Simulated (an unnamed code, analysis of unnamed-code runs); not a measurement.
# Charge state 0 of K_Ba in Ba2ZnF6 (I4/mmm), part 2 of 3

Wanted: the geometry of K_Ba at charge 0 in Ba2ZnF6 (I4/mmm), and the states that it brings. We take a cell of 54 host atoms with 1 Ba taken out and 1 K put in.

unnamed code; plane-wave PAW DFT, PBEsol; relaxation and single points of a defect supercell.

So far: Starting point; Relaxing the atoms, PBEsol.

## (2) Relaxing the atoms, PBEsol (continued)

Level of this step: plane-wave PAW DFT, PBEsol; relaxation of all atoms of a defect supercell; PAW set soft_1 (unnamed code).

Step by step:

```
step  energy less that of the first step (eV)  largest force component (eV/Å)
   1                                   0.0000                          0.9891
   2                                  -0.0206                          1.3559
   3                                  -0.6092                          0.3500
   4                                  -0.6736                          0.1981
   5                                  -0.6990                          0.0530
   6                                  -0.7039                          0.0459
   7                                  -0.7095                          0.0107
   8                                  -0.7099                          0.0068
   9                                  -0.7099                          0.0059
```

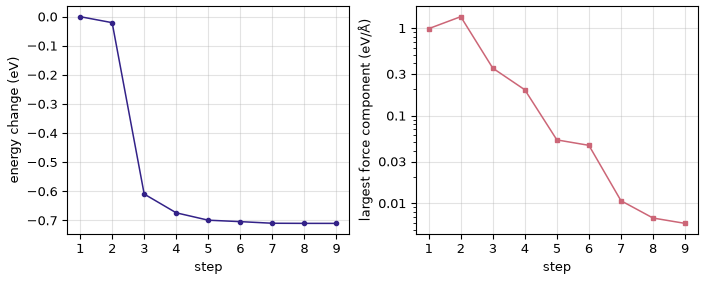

Energy and largest force along the relaxation.

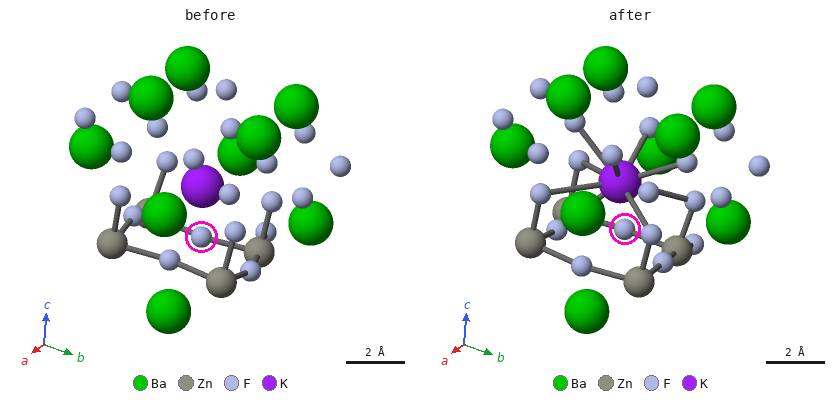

Before and after: the atoms that start within 5 Å of the centre. F15, which moves most, is ringed if it is among them.

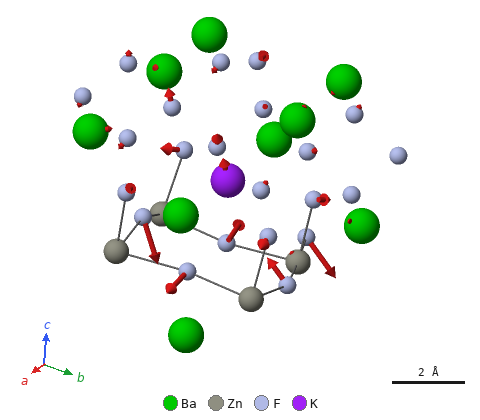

Displacements in the relaxation from the typed sites near the centre, exaggerated, the mean shift taken out; the longest in the cell stands for 0.58 Å.

The atoms that moved most (Å, from the sites as typed, ahead of the random displacement, the mean shift of all atoms taken out):

```csv
atom,dx,dy,dz,length
F15,-0.042,0.574,0.092,0.583
F18,0.431,-0.001,-0.330,0.543
F36,0.291,0.000,-0.455,0.540
F42,-0.034,-0.504,-0.127,0.521
F9,-0.342,0.002,0.293,0.451
F45,-0.270,-0.003,0.206,0.340
F4,-0.178,-0.230,0.020,0.292
F14,-0.126,-0.244,0.070,0.284
```

The largest force component ends at 0.0059 eV/Å, within the tolerance of 0.01 eV/Å. The energy fell by 0.71 eV, counted from the randomly displaced start.

Neighbours of K38 at the end:

```csv
atom,distance (Å)
F17,2.583
F34,2.592
F43,2.594
F44,2.633
F36,3.035
F31,3.061
F40,3.132
F4,3.150
F45,3.187
```

## (3) Levels and charges at this geometry

This run also reports how far each state near the gap is spread, and the spin density at the nuclei.

Contents of q0_M1.point/input.yaml:

```yaml
crystal:
  checkpoint: "../q0_M1.relax_smeared.run"
  host: checkpoint
basis:
  ecutwfc: 420
  xc_grid: 2
hamiltonian:
  xc: pbesol
  pseudopotentials: { kind: paw, paw: { folder: soft_1 }, xc_functional: pbe }
kpoints:
  mp_grid: { grid: [1, 1, 1] }
magnetization:
  spin_polarized: true
  initial_magnetization: 1
  spin_locking: { lock_magnetization: hard }
scf:
  occupations: { method: fermi_dirac, width: 0.01 }
  max_iter: 80
output:
  forces: true
  eigenvalues: true
  charged_corrections:
    epsilon: [2.72, 2.72, 2.66]
    static_epsilon: [22.51, 22.51, 20.31]
    defect_position: [0.570675, 0.385366, 0.295829]
  eigenstates: { localisation: true }
  populations: true
  efg: {}
  band_densities: [{ bands: [v1, v1] }, { bands: [c1, c1] }]
  write_density: true
  write_potential: true
  volumetric_format: npy
  elf: true
checkpoint:
  read: "../q0_M1.relax_smeared.run"
  write: "../q0_M1.point.run"
  compress: false
  write_wavefunctions: false
  write_every: 100000
```

Run with:

```bash
> dft run input.yaml --threads 4 --pin off --max-ram 7536MiB --backend cpu --events-out ev --progress --plain --runs-dir out
```

Numbers of over 12 decimals in the logs are rounded to 6 here.

The program printed:

```text
[...]
crystal.checkpoint: the structure is that of <dir>, a `relax` run, at its step 9: its result, under pbesol at a charge of 0 e; 54 atoms read, 0 with a starting moment; crystal.structure_sha256 for this input is
Ba: output.efg is read without spin–orbit coupling, which moves field gradients at and beside such atoms by some per cent and up to a factor of two; PAW files take it under magnetization.noncollinear and magnetization.spin_orbit
[...]
Crystal: 54 atoms, lattice volume = 802.430 Å³
Basis set: ecut = 420 eV, 15695 PW (Γ), exchange–correlation on 120×180×120 points (8 copies of the dense FFT grid, shifted against one another)
Bands: 276, of which v1, the nominal top of the filled ones, is band 222 counted from 1 (221 counted from 0)
Symmetry: 1 space group operations
[...]
k-points: 1
[...]
Stability of the state it starts from, as read at its close in the collinear treatment: not read negative (Ritz values of 1 − χ₀K, real part plus size of imaginary part, from 1.0 to 1.1, by its mixing steps under no symmetry); [...]
Starting moments: Σ|m| = 1 μB on 54 of 54 sites; this step starts from the density that it was given
[...]
SCF iter   1: F=—  HF=-114583.171843 eV  |F-HF|=—  |Δ(HF+E_count)|=         —  Δρ=4.71e-7 (↑9.79e-8 ↓4.71e-7)  dr2=6.09e-9  dr2_m=3.63e-10  M=1.000 μB ∫|m|=1.113 μB  β_m=0.30  ethr=4.34e-12  ⟨swp⟩=3.0  Hψ=1360  notcnv=0
[...]
spin=Collinear: Kerker preconditioning applied to the charge; magnetization (m = ρ↑ − ρ↓) channel mixes plain (no charge-response kernel on spin).
SCF iter   2: F=—  HF=-114583.171843 eV  |F-HF|=—  |Δ(HF+E_count)|=  8.15e-10  Δρ=2.52e-6 (↑9.32e-8 ↓2.52e-6)  dr2=6.35e-8  dr2_m=1.13e-8  M=1.000 μB ∫|m|=1.113 μB  β_m=0.18  ethr=1.38e-12  ⟨swp⟩=6.0  Hψ=2279  notcnv=0  recentre
SCF iter   3: F=-114583.171843 eV  HF=-114583.171843 eV  |F-HF|=2.30e-9  |Δ(HF+E_count)|=  8.15e-10  Δρ=2.38e-7 (↑8.44e-8 ↓2.38e-7)  dr2=2.77e-9  dr2_m=8.40e-11  M=1.000 μB ∫|m|=1.113 μB  ethr=1.38e-12  ⟨swp⟩=5.5  Hψ=2277  notcnv=0
SCF 1 converged in 3 iterations: F = -114583.171843 eV  dr2 = 2.77e-9
[...]
SCF converged after 3 iterations
[...]
Magnetization: 1.0000 μB (222.0000 up, 221.0000 down)
Absolute magnetization: 1.1079 μB (∫|ρ↑−ρ↓|, with the PAW one-centre terms)
[...]
Per-site moments (μB) at R_I (Å): [(-6.733213389418237e-5, 1.041910), (-6.435906409417997e-5, 1.061257), (0.066046, 0.779988), [... 51 left out ...]
Free energy (F): -114583.171843 eV
[...]
Internal energy: -114583.157134 eV  (E = F + TS)
E sigma→0 (E₀):  -114583.164488 eV
Entropy (-TS):   -0.014709 eV (-0.272 meV/atom)
Fermi energy:    5.136608 (↑ 7.629250, ↓ 5.136608) eV
[...]
--- Forces (eV/Å), atoms counted from 1 ---
  atom   1  Ba     0.00114757     0.00003857    -0.00014701
  atom   2  Ba     0.00053821    -0.00212549     0.00091214
  [... 1 atom left out ...]
  atom   4  F      0.00074178     0.00034415    -0.00232827
  [... 12 atoms left out ...]
  atom  17  F     -0.00060195     0.00295031     0.00092302
  [... 13 atoms left out ...]
  atom  31  F      0.00012673    -0.00059508    -0.00188906
  [... 2 atoms left out ...]
  atom  34  F     -0.00003086    -0.00011510     0.00174775
  [... 1 atom left out ...]
  atom  36  F     -0.00162656     0.00062911    -0.00037118
  [... 1 atom left out ...]
  atom  38  K      0.00083406    -0.00067445    -0.00074203
  [... 1 atom left out ...]
  atom  40  F      0.00126072    -0.00082436    -0.00226221
  [... 2 atoms left out ...]
  atom  43  F      0.00590515     0.00005652     0.00048594
  atom  44  F     -0.00153168    -0.00193654     0.00075049
  atom  45  F      0.00116974    -0.00022873     0.00107515
  [... 9 atoms left out ...]
  max |Σ_I F_I| component: 3.49e-6 eV/Å
--- PAW observables at the nuclei: V_zz in 10²¹ V/m², potentials from the cell's mean, atoms counted from 1 ---
  [... 6 lines on atoms farther from the defect left out ...]
  atom   4  F  V_zz =    +7.956290   η = 0.1408   by run symmetry: allowed
            electrostatic potential = -739.596833 V   contact ρ = 3116.848904 e/Å³   contact ρ_s (e/Å³): all electrons +0.021027, valence +0.095700
  [... 24 lines on atoms farther from the defect left out ...]
  atom  17  F  V_zz =    -0.920776   η = 0.6228   by run symmetry: allowed
[...]
atom  31  F  V_zz =    +7.629728   η = 0.1361   by run symmetry: allowed
[...]
atom  34  F  V_zz =    +1.401734   η = 0.8067   by run symmetry: allowed
[...]
atom  36  F  V_zz =   +10.394672   η = 0.1048   by run symmetry: allowed
[...]
atom  38  K  V_zz =    -0.346741   η = 0.7106   by run symmetry: allowed
[...]
atom  40  F  V_zz =    +7.755199   η = 0.1295   by run symmetry: allowed
[...]
atom  43  F  V_zz =    +1.378588   η = 0.9008   by run symmetry: allowed
[...]
atom  44  F  V_zz =    -1.243867   η = 0.9839   by run symmetry: allowed
[...]
atom  45  F  V_zz =   +10.462836   η = 0.1437   by run symmetry: allowed
[...]
--- Band table (eV) ---
[...]
--- Löwdin populations: 54 sites ---
  site symbol       q [e]    m [muB]
     0     Ba      8.2072    -0.0002
     1     Ba      8.2211    -0.0002
  [... 1 atom left out ...]
     3      F      7.7024     0.0443
  [... 12 atoms left out ...]
    16      F      7.7665     0.0125
  [... 13 atoms left out ...]
    30      F      7.7063     0.0399
  [... 2 atoms left out ...]
    33      F      7.7722     0.0032
  [... 1 atom left out ...]
    35      F      7.7166     0.0367
  [... 1 atom left out ...]
    37      K      8.2292    -0.0003
  [... 1 atom left out ...]
    39      F      7.7060     0.0393
  [... 2 atoms left out ...]
    42      F      7.7729     0.0034
    43      F      7.7720     0.0039
    44      F      7.7132     0.0410
  [... 9 atoms left out ...]
  spilling = 0.007511 (of n_electrons = 443.000000)
--- Band densities, each state counted as filled ---
  window                                       electrons  max residual (eV)  cut levels
  bands: [v1, v1]                    1.000000 + 1.000000             1.1e-8           0
  bands: [c1, c1]                    1.000000 + 1.000000             1.1e-6           0
```

Wall time 29 s (4 threads of Arm Neoverse N1, shared host); peak memory 1.5 GiB; 1.8 min of CPU time.

States next to the filling edge at the first k-point, on the run's own zero (eigenstates.tsv). The participation number counts the atoms that a state is spread over, of 54; bands count from 0.

| spin | band | energy (eV) | occupation | participation | largest share on | share |
| --- | --- | --- | --- | --- | --- | --- |
| down | 216 | 4.663 | 1.00 | 12.1 | Zn48 | 0.14 |
| down | 217 | 4.884 | 1.00 | 18.3 | Zn39 | 0.10 |
| down | 218 | 4.950 | 1.00 | 16.5 | Zn48 | 0.12 |
| down | 219 | 5.098 | 0.98 | 22.3 | Zn21 | 0.08 |
| down | 220 | 5.134 | 0.57 | 18.7 | Zn21 | 0.09 |
| down | 221 | 5.138 | 0.45 | 18.2 | Zn3 | 0.11 |
| down | 222 | 10.259 | 0.00 | 36.7 | Zn12 | 0.05 |
| down | 223 | 11.608 | 0.00 | 27.0 | Zn21 | 0.08 |
| down | 224 | 11.678 | 0.00 | 26.8 | Zn30 | 0.08 |
| down | 225 | 12.221 | 0.00 | 29.7 | Ba19 | 0.07 |
| down | 226 | 12.277 | 0.00 | 37.3 | Zn21 | 0.05 |
| up | 216 | 4.617 | 1.00 | 12.0 | Zn48 | 0.14 |
| up | 217 | 4.792 | 1.00 | 18.9 | Zn39 | 0.09 |
| up | 218 | 4.870 | 1.00 | 16.7 | Zn21 | 0.12 |
| up | 219 | 4.958 | 1.00 | 20.3 | Zn30 | 0.09 |
| up | 220 | 4.990 | 1.00 | 17.8 | Zn12 | 0.10 |
| up | 221 | 5.018 | 1.00 | 11.4 | Zn21 | 0.15 |
| up | 222 | 10.240 | 0.00 | 36.4 | Zn12 | 0.05 |
| up | 223 | 11.592 | 0.00 | 26.7 | Zn21 | 0.08 |
| up | 224 | 11.658 | 0.00 | 26.6 | Zn30 | 0.08 |
| up | 225 | 12.221 | 0.00 | 29.9 | Ba19 | 0.07 |
| up | 226 | 12.247 | 0.00 | 37.7 | Zn21 | 0.05 |

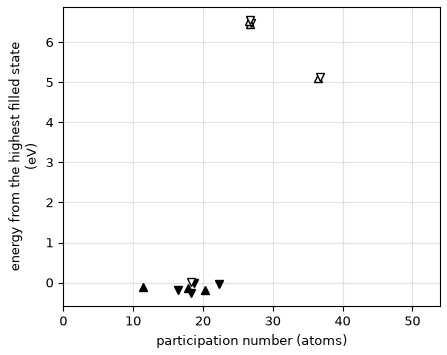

States next to the filling edge at the first k-point: energy against spread. Filled marks are occupied, open marks empty; triangles up and down are the spins.

Löwdin populations of the atoms near the centre, and their excess over far atoms of the same element, which can also hold differences between inequivalent host sites (the log counts sites from 0):

| atom | distance from the centre (Å) | electrons | excess |
| --- | --- | --- | --- |
| K38 | 0.17 | 8.229 | - |
| F17 | 2.62 | 7.766 | 0.030 |
| F43 | 2.64 | 7.773 | 0.036 |
| F34 | 2.72 | 7.772 | 0.036 |
| F44 | 2.77 | 7.772 | 0.035 |
| F36 | 2.94 | 7.717 | -0.020 |
| F45 | 3.05 | 7.713 | -0.024 |
| F31 | 3.11 | 7.706 | -0.030 |

The largest moments in the atoms' spheres: Zn12 0.07, Zn3 0.07, Zn39 0.06, Zn30 0.06, Zn21 0.05, Zn48 0.05 μB.

Isotropic hyperfine couplings from the contact spin densities (Fermi contact term with core polarisation, no dipolar part), the largest:

| atom | isotope | distance from the centre (Å) | contact spin density (e/Å³) | A (MHz) |
| --- | --- | --- | --- | --- |
| F5 | 19F | 5.14 | 0.0259 | 16.2 |
| F32 | 19F | 5.19 | 0.0239 | 14.9 |
| F14 | 19F | 5.00 | 0.0231 | 14.4 |
| F41 | 19F | 3.69 | 0.0230 | 14.3 |
| Zn3 | 67Zn | 3.72 | -0.344 | -14.3 |
| Zn12 | 67Zn | 3.71 | -0.343 | -14.2 |
| Zn39 | 67Zn | 3.74 | -0.336 | -13.9 |
| F13 | 19F | 3.13 | 0.0220 | 13.7 |
| Zn30 | 67Zn | 3.75 | -0.325 | -13.5 |
| F4 | 19F | 3.12 | 0.0210 | 13.1 |

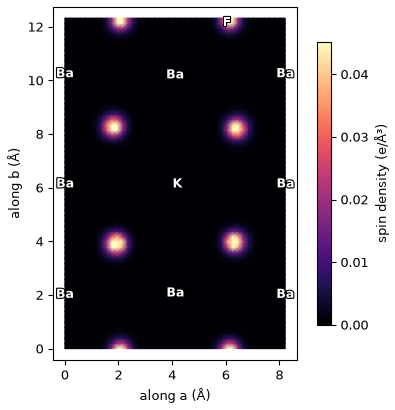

Spin density in the ab plane at fractional z = 0.296, through the centre, with atoms of Ba and K and F within 0.45 Å of it.

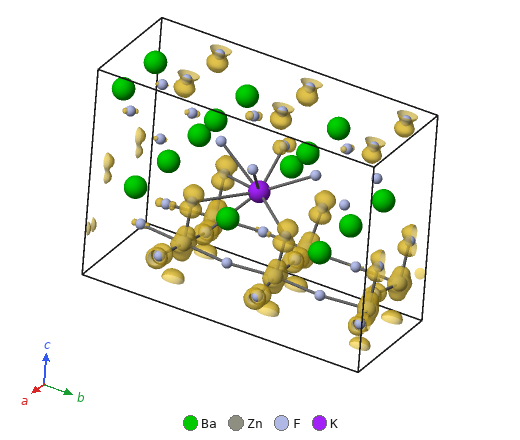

Surface of spin density = 0.013 e/Å³, which holds about 70 % of the integral of its size.

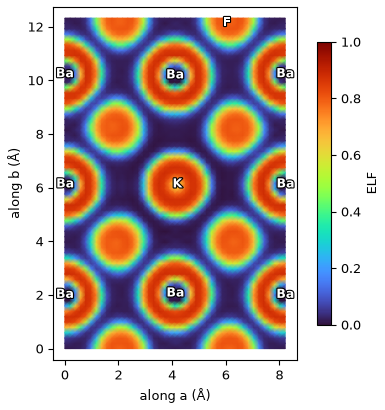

ELF in the ab plane at fractional z = 0.296, through the centre, with atoms of Ba and K and F within 0.45 Å of it. It is the smooth field of the valence electrons, not physical close to the nuclei.

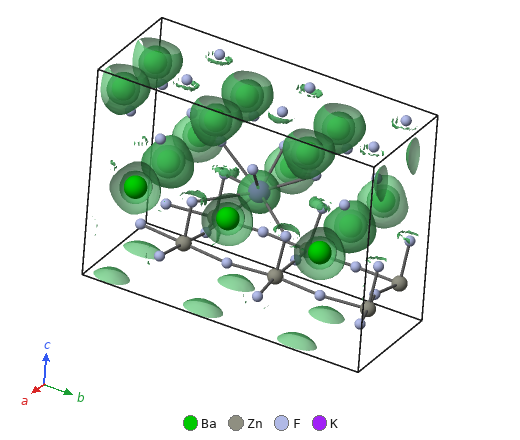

Surface of ELF = 0.82.

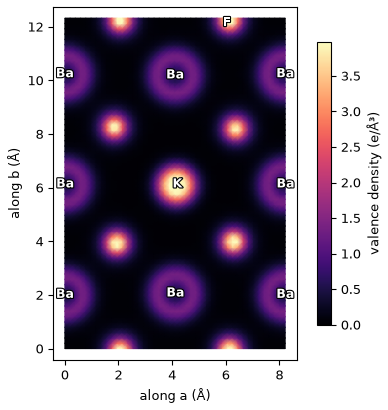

Valence density in the ab plane at fractional z = 0.296, through the centre, with atoms of Ba and K and F within 0.45 Å of it. It is the smooth field of the valence electrons, not physical close to the nuclei.

[end of part 2 of 3]

[Logs are printed without paths, hosts, clocks, repeated set-up lines and the standing remarks that a program may print on its own settings, such as how far it seeks lower states.]

[Hosts, paths, dates, database ids (printed as entryN), source tags and the programs' standing remarks are cut or masked in the printed files.]

[A defect's name tells the site on which it was built; relaxed atoms can leave that site.]

[For some hosts the program warned that the k-mesh of the response run may be too coarse for force constants and the static dielectric constant; such warnings are not shown here.]
